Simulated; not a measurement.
# Relaxation around Lu on the Ga site in GaN

Lu on the Ga site in GaN, a crystal with space group P6₃mc: neutral, in a supercell of 72 atoms. The atoms were relaxed with r²SCAN.

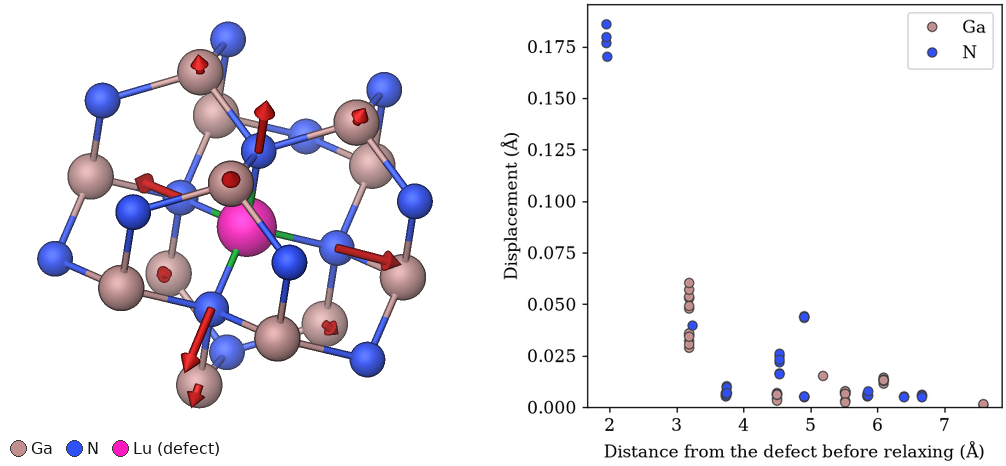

Left: the surroundings of the defect before relaxing, with arrows 8 times as long as the displacements. Right: how far each other atom moves.

The nearest neighbours of the Lu atom are four N. Their distance from it grows from 1.95 to 2.13 Å on average. The largest displacement of another atom is 0.19 Å; beyond 4.8 Å, half the shortest distance between a defect and its periodic image, no atom moves by more than 0.05 Å.

Run time: 4.1 min on 4 threads of Arm Neoverse V1, shared host (relaxation of atoms, r2SCAN, LuGa35N36, 72 atoms, k-mesh 1×1×1, cutoff 500 eV).
